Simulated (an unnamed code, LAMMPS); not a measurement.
**A vacancy of Y at several sites of amorphous 64SiO2-25Y2O3-11Al2O3 (mol %) (164 atoms)**

Aim: make a vacancy of Y at several sites of amorphous 64SiO2-25Y2O3-11Al2O3 (mol %) (164 atoms), relax each, and compare their energies.

Program: the unnamed code. Level of theory: Kohn-Sham DFT, LDA, PAW (set soft_1), plane waves. Results are calculated unless marked as measured.

### Step 1. Set-up

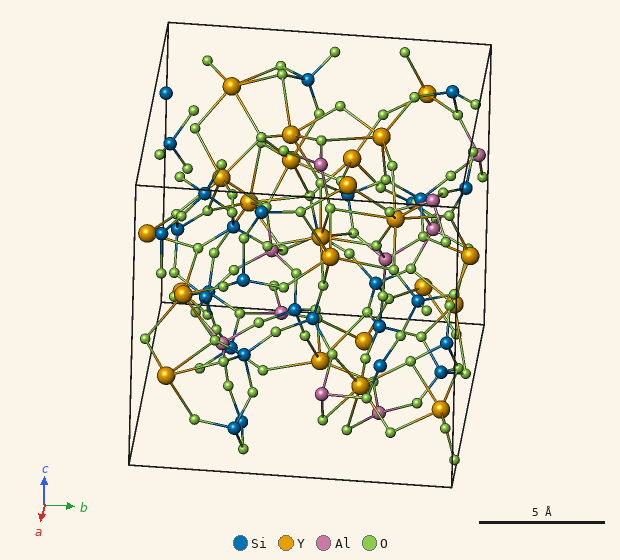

The starting structure, seen slightly off an axis (silicon blue, yttrium orange, aluminium pink, oxygen green). Bonds to atoms that aren't drawn are left out. Some periodic images of atoms are drawn too.

The cell holds 164 atoms: 28 Si, 22 Y, 10 Al and 104 O. Its edges and angles: a = 13.034 Å, b = 13.034 Å, c = 13.034 Å, α = 90.0°, β = 90.0°, γ = 90.0°. 164 atoms (28 Si, 22 Er, 10 Al, 104 O) placed at random at 4.5 g/cm³, melted at 5000 K for 10 ps at fixed volume with the Morse and Coulomb pair potential with partial charges (Pedone, Malavasi, Menziani, Cormack and Segre, J. Phys. Chem. B 110, 11780 (2006)). Quenched from 5000 K to 300 K at 1000 K/ps and fixed volume, held 10 ps at zero pressure, then minimised at fixed cell. Then Er was replaced by Y and the cell scaled by 1.01 (the potential has no terms for the new elements, so the cell is a start for a DFT relaxation).

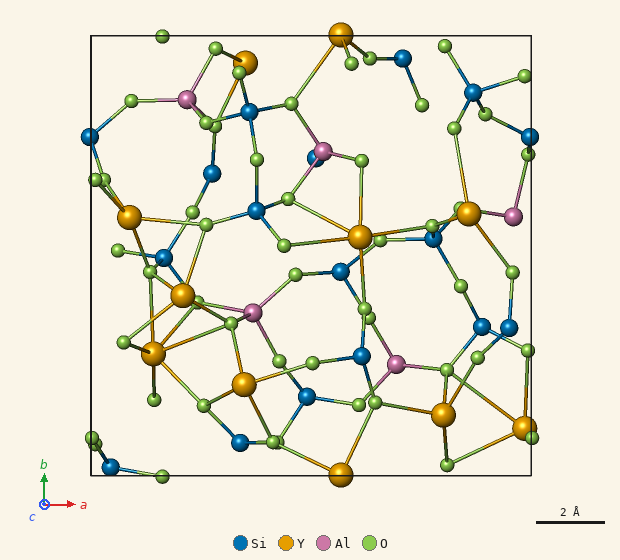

A slice 6 Å thick through the middle of the cell. Bonds to atoms that aren't drawn are left out.

Limits known from the start: The quench rate of 1000 K/ps far exceeds what a furnace or splat quench reaches, so expect more defects and frozen-in strain than in a real sample. The network of bonds at the start is that of the classical potential that made the cell, and needn't be the one that DFT or experiment would give. Sampling is at Γ alone, for a cell whose shortest periodic width is 13 Å.

### Step 2. Single point at the start

A single point comes first, to see the forces before anything moves.

input.yaml reads:

```yaml
crystal:
  lattice:
    - [13.03386, 0.0, 0.0]
    - [0.0, 13.03386, 0.0]
    - [0.0, 0.0, 13.03386]
  atoms:
    - { symbol: Si, position: [0.73372, 0.19079, 0.83055] }
    - { symbol: Si, position: [0.96764, 0.32004, 0.13888] }
    - { symbol: Si, position: [0.42131, 0.03568, 0.99508] }
    - { symbol: Si, position: [0.95065, 0.07911, 0.8045] }
    - { symbol: Si, position: [0.61531, 0.27144, 0.64915] }
    - { symbol: Si, position: [0.14386, 0.44878, 0.91471] }
    - { symbol: Si, position: [0.95028, 0.3355, 0.65898] }
    - { symbol: Si, position: [0.27544, 0.68624, 0.28305] }
    - { symbol: Si, position: [0.21835, 0.9033, 0.952] }
    - { symbol: Si, position: [0.56559, 0.92031, 0.15308] }
    - { symbol: Si, position: [0.41382, 0.25558, 0.09855] }
    - { symbol: Si, position: [0.70856, 0.94771, 0.34256] }
    - { symbol: Si, position: [0.88853, 0.33807, 0.35658] }
    - { symbol: Si, position: [0.51122, 0.72121, 0.26984] }
    - { symbol: Si, position: [0.49081, 0.1793, 0.31847] }
    - { symbol: Si, position: [0.37612, 0.60159, 0.65138] }
    - { symbol: Si, position: [0.56739, 0.46317, 0.34045] }
    - { symbol: Si, position: [0.35998, 0.8262, 0.64393] }
    - { symbol: Si, position: [0.60691, 0.98654, 0.84026] }
    - { symbol: Si, position: [0.93274, 0.38523, 0.8954] }
    - { symbol: Si, position: [0.21421, 0.16414, 0.17458] }
    - { symbol: Si, position: [0.86854, 0.87008, 0.57963] }
    - { symbol: Si, position: [0.33913, 0.07442, 0.46413] }
    - { symbol: Si, position: [0.99745, 0.76947, 0.41471] }
    - { symbol: Si, position: [0.77811, 0.53832, 0.43785] }
    - { symbol: Si, position: [0.16581, 0.49456, 0.37706] }
    - { symbol: Si, position: [0.75211, 0.3232, 0.03601] }
    - { symbol: Si, position: [0.04493, 0.01884, 0.59431] }
    - { symbol: "Y", position: [0.34821, 0.20667, 0.66379] }
    - { symbol: "Y", position: [0.20877, 0.4089, 0.6624] }
    - { symbol: "Y", position: [0.82343, 0.94525, 0.17191] }
    - { symbol: "Y", position: [0.14197, 0.27666, 0.46168] }
    [... 126 atom lines left out ...]
    - { symbol: O, position: [0.83856, 0.12901, 0.80593] }
    - { symbol: O, position: [0.80939, 0.02403, 0.34236] }
    - { symbol: O, position: [0.00969, 0.07147, 0.48902] }
    - { symbol: O, position: [0.26206, 0.56981, 0.6315] }
    - { symbol: O, position: [0.59221, 0.93611, 0.72927] }
    - { symbol: O, position: [0.83984, 0.60688, 0.35091] }
kpoints:
  mp_grid: { grid: [1, 1, 1] }
hamiltonian:
  xc: lda
  pseudopotentials: { kind: paw, paw: { folder: soft_1 }, xc_functional: pbe }
scf:
  occupations: { method: fermi_dirac, width: 0.05 }
output:
  forces: true
```

The run is started by

```console
$ dft run input.yaml --threads 4 --pin off --max-ram 15872MiB --backend cpu --events-out ev --progress --plain --runs-dir out
```

Numbers of over 12 decimals in the logs are rounded to 6 here.

Output:

```text
Engine: dft, aarch64-unknown-linux-gnu
Pseudopotentials: kind: paw
Pseudopotential: Si, paw, valence charge 4, recommended cutoff 420 eV (normal), soft_1/Si.paw
Pseudopotential: Y, paw, valence charge 11, recommended cutoff 420 eV (normal), soft_1/Y.paw
Pseudopotential: Al, paw, valence charge 3, recommended cutoff 420 eV (normal), soft_1/Al.paw
Pseudopotential: O, paw, valence charge 6, recommended cutoff 420 eV (normal), soft_1/O.paw
Functional definition: SPW92
  exchange = slater_x
  correlation = pw_c
Crystal: 164 atoms, lattice volume = 2214.212 Å³
Basis set: ecut = 420 eV, 43387 PW (Γ)
Bands: 668, of which v1, the nominal top of the filled ones, is band 504 counted from 1 (503 counted from 0)
Symmetry: 1 space group operations
Space group: P1 (ITA 1), of the structure as read, at distance tolerance 1.3e-4 Å
k-points: 1
Non-local potential: Si, projectors of the file, l = 0: 2, l = 1: 2, l = 2: 1
Non-local potential: Y, projectors of the file, l = 0: 3, l = 1: 2, l = 2: 2, l = 3: 1
Non-local potential: Al, projectors of the file, l = 0: 2, l = 1: 2, l = 2: 1
Non-local potential: O, projectors of the file, l = 0: 2, l = 1: 2, l = 2: 1
PAW form: soft (Blöchl's): semilocal exchange-correlation on the pseudo side does not see the compensation charge
PAW frozen core: Si, regenerated for the run's functional, and the local potential with it (the file was generated under x = pbe(κ = 0.804, μ = 0.219515), c = pbe(β = 0.066725))
PAW frozen core: Y, regenerated for the run's functional, and the local potential with it (the file was generated under x = pbe(κ = 0.804, μ = 0.219515), c = pbe(β = 0.066725))
PAW frozen core: Al, regenerated for the run's functional, and the local potential with it (the file was generated under x = pbe(κ = 0.804, μ = 0.219515), c = pbe(β = 0.066725))
PAW frozen core: O, regenerated for the run's functional, and the local potential with it (the file was generated under x = pbe(κ = 0.804, μ = 0.219515), c = pbe(β = 0.066725))
PAW one-centre angular grid: Si, 110 points (default); XC on 64 Gauss nodes
PAW one-centre angular grid: Y, 590 points (default); XC on 64 Gauss nodes
PAW one-centre angular grid: Al, 110 points (default); XC on 64 Gauss nodes
PAW one-centre angular grid: O, 110 points (default); XC on 64 Gauss nodes
Initial density: superposition of atomic densities (chi_scale 0.1, normalization cell, long waves 54 % of neutral atoms (reshape's long-wave potential 1.54 eV rms, cloud 2.56 Å wide))
Initial wavefunctions: pseudopotential atomic-orbital guess
Functional: x = slater, c = lda
SCF iter   1: F=—  HF=-162628.241693 eV  |F-HF|=—  |Δ(HF+E_count)|=         —  Δρ=7.96e-2  dr2=2.62e2  ethr=3.10e-3  ⟨swp⟩=6.0  Hψ=2501  notcnv=0  defer=136
preconditioner: auto → LDOS  [metal: Δε(μ)=0.103 eV  Ē_g=12.295 eV  σ=0.050 eV  W_gap=0.46  n_scr=484 (ndim 8)  ℏωp=22.8 eV  f_vac=0.020  D(μ)=21.30/eV (n_scr^D=80)  β→1.0]
SCF iter   2: F=—  HF=-162649.392034 eV  |F-HF|=—  |Δ(HF+E_count)|=    2.12e1  Δρ=1.27e-1  dr2=3.66e2  ethr=3.10e-3  ⟨swp⟩=6.0  Hψ=1651  notcnv=0  defer=147
SCF iter   3: F=—  HF=-162558.552114 eV  |F-HF|=—  |Δ(HF+E_count)|=    9.08e1  Δρ=2.48e-2  dr2=1.76e1  ethr=3.10e-3  ⟨swp⟩=4.0  Hψ=1620  notcnv=0  defer=144
SCF iter   4: F=—  HF=-162554.832772 eV  |F-HF|=—  |Δ(HF+E_count)|=    3.72e0  Δρ=1.57e-2  dr2=5.76e0  ethr=1.75e-3  ⟨swp⟩=4.0  Hψ=1120  notcnv=0  defer=71
automatic band count: iteration 4 solves 584 bands in place of 668: the levels show a gap, and the empty bands left out lie too high to hold charge; the band table lists the bands solved (type scf.n_extra_bands for more)
SCF iter   5: F=—  HF=-162553.516604 eV  |F-HF|=—  |Δ(HF+E_count)|=    1.32e0  Δρ=5.48e-3  dr2=6.42e-1  ethr=5.71e-4  ⟨swp⟩=4.0  Hψ=1017  notcnv=0  defer=73
SCF iter   6: F=—  HF=-162553.427033 eV  |F-HF|=—  |Δ(HF+E_count)|=   8.96e-2  Δρ=2.36e-3  dr2=1.33e-1  ethr=6.37e-5  ⟨swp⟩=4.0  Hψ=848  notcnv=0  defer=73
SCF iter   7: F=—  HF=-162553.401984 eV  |F-HF|=—  |Δ(HF+E_count)|=   2.50e-2  Δρ=7.89e-4  dr2=1.31e-2  ethr=1.32e-5  ⟨swp⟩=4.0  Hψ=945  notcnv=0  defer=73
SCF iter   8: F=—  HF=-162553.400176 eV  |F-HF|=—  |Δ(HF+E_count)|=   1.81e-3  Δρ=3.79e-4  dr2=2.44e-3  ethr=1.30e-6  ⟨swp⟩=2.0  Hψ=1157  notcnv=0  defer=73
SCF iter   9: F=—  HF=-162553.399823 eV  |F-HF|=—  |Δ(HF+E_count)|=   3.53e-4  Δρ=1.52e-4  dr2=2.59e-4  ethr=2.42e-7  ⟨swp⟩=2.0  Hψ=836  notcnv=0  defer=73
SCF iter  10: F=—  HF=-162553.399816 eV  |F-HF|=—  |Δ(HF+E_count)|=   6.45e-6  Δρ=7.04e-5  dr2=7.13e-5  ethr=2.57e-8  ⟨swp⟩=2.0  Hψ=935  notcnv=0  defer=73
SCF iter  11: F=—  HF=-162553.400559 eV  |F-HF|=—  |Δ(HF+E_count)|=   7.43e-4  Δρ=3.04e-5  dr2=1.42e-5  ethr=7.08e-9  ⟨swp⟩=2.0  Hψ=880  notcnv=0  defer=73
SCF iter  12: F=—  HF=-162553.400558 eV  |F-HF|=—  |Δ(HF+E_count)|=   1.40e-6  Δρ=9.36e-6  dr2=9.82e-7  ethr=1.41e-9  ⟨swp⟩=2.0  Hψ=840  notcnv=0  defer=73
SCF iter  13: F=—  HF=-162553.400558 eV  |F-HF|=—  |Δ(HF+E_count)|=   2.90e-8  Δρ=4.25e-6  dr2=1.85e-7  ethr=9.74e-11  ⟨swp⟩=2.0  Hψ=840  notcnv=0  defer=73
SCF iter  14: F=-162553.400558 eV  HF=-162553.400558 eV  |F-HF|=2.41e-8  |Δ(HF+E_count)|=   9.14e-9  Δρ=1.88e-6  dr2=4.75e-8  ethr=9.92e-12  ⟨swp⟩=4.0  Hψ=1638  notcnv=0
SCF 1 converged in 14 iterations: F = -162553.400558 eV  dr2 = 4.75e-8
  greatest PAW one-centre occupation: 0.992 electrons in one spin orbital (limit 2), on the Y atom at site 29 (counted from 0), in its partial waves of l = 0
SCF converged after 14 iterations
Free energy (F): -162553.400558 eV
Harris-Foulkes:  -162553.400558 eV  (|F-HF|=2.41e-8)
Internal energy: -162553.400558 eV  (E = F + TS)
E sigma→0 (E₀):  -162553.400558 eV
Fermi energy:    7.169847 eV
--- Per-component energies (eV) ---
  E_band       = -4996.893433
  E_kinetic    = 26060.202586
  E_local      = -62349.359250  (includes V_loc(G=0)·N_el)
  E_nonlocal   = 7048.832543
  E_hartree    = 22785.158315
  E_xc         = -13212.784926
  E_vxc        = -15638.280176  (∫ρ·V_xc dr)
  E_paw        = -93591.001390  (= ΣΔE_a)
  E_vpaw       = -5688.693713  (= ΣTr[D̂ρ^β])
  E_aug_tail   = 0.085636  (compensation charges beyond the density's cutoff)
  E_ewald      = -49314.783206
  E_core_change = 20.249134  (= ΣΔE_core)
  E_smearing   = -0.000000  (= −TS)
  E_closure    = 0.000000  (closes the sum)
  Σ components = -162553.400558   (vs F -162553.400558, Δ=0.00e0)
--- Forces (eV/Å), atoms counted from 1 ---
  atom   1  Si    -0.24859462    -0.44097069     0.15361799
  atom   2  Si     0.23158079    -1.05263042     0.17917128
  atom   3  Si     0.90076280    -0.32232665     0.67337156
  atom   4  Si     0.07134468    -0.53903660    -0.16850456
  atom   5  Si     0.20888835    -0.57136742     0.53577775
  atom   6  Si    -0.77067091    -0.43923138     0.03797530
  atom   7  Si     1.05108558     0.44076826     0.97297998
  atom   8  Si    -0.38278667     0.61534378    -0.26609511
  atom   9  Si     0.00499090    -0.28225607    -0.39856918
  atom  10  Si     0.21204876    -0.88269538     0.18748477
  atom  11  Si    -0.73523351    -1.47352338     1.14375281
  atom  12  Si     0.72520222    -0.32028555    -1.93085599
  atom  13  Si    -0.09119861     0.07375628    -1.53918089
  atom  14  Si    -0.37552897     1.09788533     0.56549916
[...]
atom 163  O     -0.32325151    -0.52105069    -0.82653577
  atom 164  O      0.17056963     0.29578885    -0.36251799
  max |Σ_I F_I| component: 2.34e-4 eV/Å
```

Run time: 62 s. Hardware: 4 threads of Arm Neoverse V1, shared host; peak memory 3.5 GiB.

The r.m.s. force at the start is 0.69 eV/Å.

### Step 3. Relaxation

With the cell held, the atoms are moved downhill towards a nearby minimum.

input.yaml reads:

```yaml
crystal:
  lattice:
    - [13.03386, 0.0, 0.0]
    - [0.0, 13.03386, 0.0]
    - [0.0, 0.0, 13.03386]
  atoms:
    [... the 164 atom lines of step 2 ...]
kpoints:
  mp_grid: { grid: [1, 1, 1] }
hamiltonian:
  xc: lda
  pseudopotentials: { kind: paw, paw: { folder: soft_1 }, xc_functional: pbe }
scf:
  occupations: { method: fermi_dirac, width: 0.05 }
output:
  forces: true
relax:
  f_tol: 0.05
  max_steps: 120
```

Output:

```text
[...]
Crystal: 164 atoms, lattice volume = 2214.212 Å³
Basis set: ecut = 420 eV, 43387 PW (Γ)
Bands: 668, of which v1, the nominal top of the filled ones, is band 504 counted from 1 (503 counted from 0)
Symmetry: 1 space group operations
[...]
k-points: 1
[...]
SCF iter   1: F=—  HF=-162628.241693 eV  |F-HF|=—  |Δ(HF+E_count)|=         —  Δρ=7.96e-2  dr2=2.62e2  ethr=3.10e-3  ⟨swp⟩=6.0  Hψ=2501  notcnv=0  defer=136
[...]
SCF iter  10: F=—  HF=-162553.400564 eV  |F-HF|=—  |Δ(HF+E_count)|=   1.04e-6  Δρ=7.16e-5  dr2=7.33e-5  ethr=2.70e-8  ⟨swp⟩=2.0  Hψ=935  notcnv=0  defer=157
SCF iter  11: F=-162553.400551 eV  HF=-162553.400559 eV  |F-HF|=8.59e-6  |Δ(HF+E_count)|=   5.16e-6  Δρ=3.07e-5  dr2=1.44e-5  ethr=6.20e-9  ⟨swp⟩=4.0  Hψ=1673  notcnv=0
SCF 1 converged in 11 iterations: F = -162553.400551 eV  dr2 = 1.44e-5
[...]
relax step   1: F+E_penalty+E_count = -162553.40055059 eV  Δ(F+E_penalty+E_count) = +0.000e0 eV  max|allowed force component| = 2.281e0 eV/Å  Δτ_max = 0.0000 Å  (11 SCF iters, dr2 threshold 6.25e-5 eV, accepted)
[...]
relax step   2: F+E_penalty+E_count = -162556.99903585 eV  Δ(F+E_penalty+E_count) = -3.598e0 eV  max|allowed force component| = 1.242e0 eV/Å  Δτ_max = 0.1949 Å  (7 SCF iters, dr2 threshold 1.00e-4 eV, accepted)
[...]
relax step   3: F+E_penalty+E_count = -162558.28048059 eV  Δ(F+E_penalty+E_count) = -1.281e0 eV  max|allowed force component| = 9.150e-1 eV/Å  Δτ_max = 0.1187 Å  (7 SCF iters, dr2 threshold 9.63e-5 eV, accepted)
relax step   4: F+E_penalty+E_count = -162559.30145042 eV  Δ(F+E_penalty+E_count) = -1.021e0 eV  max|allowed force component| = 4.034e-1 eV/Å  Δτ_max = 0.2000 Å  (7 SCF iters, dr2 threshold 1.00e-4 eV, accepted)
relax step   5: F+E_penalty+E_count = -162559.70016339 eV  Δ(F+E_penalty+E_count) = -3.987e-1 eV  max|allowed force component| = 2.434e-1 eV/Å  Δτ_max = 0.2000 Å  (7 SCF iters, dr2 threshold 3.16e-5 eV, accepted)
relax step   6: F+E_penalty+E_count = -162559.91245286 eV  Δ(F+E_penalty+E_count) = -2.123e-1 eV  max|allowed force component| = 3.037e-1 eV/Å  Δτ_max = 0.2000 Å  (8 SCF iters, dr2 threshold 1.15e-5 eV, accepted)
relax step   7: F+E_penalty+E_count = -162559.96193167 eV  Δ(F+E_penalty+E_count) = -4.948e-2 eV  max|allowed force component| = 4.284e-1 eV/Å  Δτ_max = 0.1933 Å  (7 SCF iters, dr2 threshold 3.36e-5 eV, accepted)
relax step   8: F+E_penalty+E_count = -162560.19842471 eV  Δ(F+E_penalty+E_count) = -2.365e-1 eV  max|allowed force component| = 2.609e-1 eV/Å  Δτ_max = 0.2000 Å  (7 SCF iters, dr2 threshold 1.00e-4 eV, accepted)
relax step   9: F+E_penalty+E_count = -162560.33077873 eV  Δ(F+E_penalty+E_count) = -1.324e-1 eV  max|allowed force component| = 2.765e-1 eV/Å  Δτ_max = 0.2000 Å  (7 SCF iters, dr2 threshold 2.52e-5 eV, accepted)
relax step  10: F+E_penalty+E_count = -162560.39478636 eV  Δ(F+E_penalty+E_count) = -6.401e-2 eV  max|allowed force component| = 4.633e-1 eV/Å  Δτ_max = 0.1953 Å  (7 SCF iters, dr2 threshold 2.84e-5 eV, accepted)
relax step  11: F+E_penalty+E_count = -162560.35510575 eV  Δ(F+E_penalty+E_count) = +3.968e-2 eV  max|allowed force component| = 9.135e-1 eV/Å  Δτ_max = 0.2000 Å  (7 SCF iters, dr2 threshold 1.00e-4 eV, rejected (line search))
relax step  12: F+E_penalty+E_count = -162560.49344477 eV  Δ(F+E_penalty+E_count) = -9.866e-2 eV  max|allowed force component| = 8.414e-2 eV/Å  Δτ_max = 0.1000 Å  (10 SCF iters, accepted)
relax step  13: F+E_penalty+E_count = -162560.50142131 eV  Δ(F+E_penalty+E_count) = -7.977e-3 eV  max|allowed force component| = 1.467e-1 eV/Å  Δτ_max = 0.1000 Å  (9 SCF iters, accepted)
relax step  14: F+E_penalty+E_count = -162560.50416084 eV  Δ(F+E_penalty+E_count) = -2.740e-3 eV  max|allowed force component| = 9.946e-2 eV/Å  Δτ_max = 0.0379 Å  (8 SCF iters, accepted)
relax step  15: F+E_penalty+E_count = -162560.49860111 eV  Δ(F+E_penalty+E_count) = +5.560e-3 eV  max|allowed force component| = 1.687e-1 eV/Å  Δτ_max = 0.1633 Å  (7 SCF iters, dr2 threshold 4.55e-6 eV, rejected (line search))
relax step  16: F+E_penalty+E_count = -162560.50909199 eV  Δ(F+E_penalty+E_count) = -4.931e-3 eV  max|allowed force component| = 1.046e-1 eV/Å  Δτ_max = 0.0777 Å  (9 SCF iters, accepted)
relax step  17: F+E_penalty+E_count = -162560.51943832 eV  Δ(F+E_penalty+E_count) = -1.035e-2 eV  max|allowed force component| = 6.090e-2 eV/Å  Δτ_max = 0.1000 Å  (7 SCF iters, dr2 threshold 5.03e-6 eV, accepted)
relax step  18: F+E_penalty+E_count = -162560.52750204 eV  Δ(F+E_penalty+E_count) = -8.064e-3 eV  max|allowed force component| = 1.765e-1 eV/Å  Δτ_max = 0.1468 Å  (9 SCF iters, accepted)
relax step  19: F+E_penalty+E_count = -162560.53651242 eV  Δ(F+E_penalty+E_count) = -9.010e-3 eV  max|allowed force component| = 2.200e-1 eV/Å  Δτ_max = 0.2000 Å  (7 SCF iters, dr2 threshold 1.06e-5 eV, accepted)
relax step  20: F+E_penalty+E_count = -162560.55768912 eV  Δ(F+E_penalty+E_count) = -2.118e-2 eV  max|allowed force component| = 1.351e-1 eV/Å  Δτ_max = 0.0585 Å  (5 SCF iters, dr2 threshold 4.84e-5 eV, accepted)
relax step  21: F+E_penalty+E_count = -162560.56055774 eV  Δ(F+E_penalty+E_count) = -2.869e-3 eV  max|allowed force component| = 9.886e-2 eV/Å  Δτ_max = 0.0155 Å  (6 SCF iters, dr2 threshold 6.89e-6 eV, accepted)
relax step  22: F+E_penalty+E_count = -162560.56458288 eV  Δ(F+E_penalty+E_count) = -4.025e-3 eV  max|allowed force component| = 4.881e-2 eV/Å  Δτ_max = 0.0244 Å  (6 SCF iters, dr2 threshold 3.69e-6 eV, accepted)
[...]
relax step  23: F+E_penalty+E_count = -162560.56458306 eV  Δ(F+E_penalty+E_count) = -1.844e-7 eV  max|allowed force component| = 4.880e-2 eV/Å  Δτ_max = 0.0000 Å  (3 SCF iters, accepted)
SCF converged after 3 iterations
Free energy (F): -162560.564583 eV
[...]
Internal energy: -162560.564583 eV  (E = F + TS)
E sigma→0 (E₀):  -162560.564583 eV
Fermi energy:    6.890368 eV
[...]
Σ components = -162560.564583   (vs F -162560.564583, Δ=0.00e0)
--- Forces (eV/Å), atoms counted from 1 ---
  atom   1  Si     0.03517692     0.01350648    -0.00572908
  atom   2  Si    -0.00221855    -0.00798726    -0.00213056
  atom   3  Si    -0.01329160    -0.01096756    -0.00073174
  atom   4  Si     0.03049371     0.02182293    -0.02207569
[...]
atom 164  O     -0.00349451    -0.01114278     0.00132906
  max |Σ_I F_I| component: 1.47e-4 eV/Å
--- Relaxed structure (23 steps of the walk, 21 accepted, 0 SCFs on fresh bases) ---
  F+E_penalty+E_count = -162560.56458306 eV   max|allowed force component| = 4.880e-2 eV/Å
  atoms:
    - { symbol: Si, position: [0.739543, 0.184695, 0.829761] }
    - { symbol: Si, position: [0.967339, 0.312971, 0.126038] }
    - { symbol: Si, position: [0.424971, 0.026660, 0.997662] }
    - { symbol: Si, position: [0.949305, 0.070298, 0.794389] }
[...]
- { symbol: O, position: [0.852866, 0.599057, 0.369554] }
```

Run time: 14 min. Hardware: 4 threads; peak memory 3.5 GiB.

The relaxation converged after 23 steps, 7.16 eV below its start, with a largest force component of 0.049 eV/Å.

(Part 1 of 2 ends here.)

[Logs are printed without paths, hosts, clocks, repeated set-up lines and the standing remarks that a program may print on its own settings, such as how far it seeks lower states.]

[Hosts, paths, dates, database ids (printed as entryN), source tags and the programs' standing remarks are cut or masked in the printed files.]
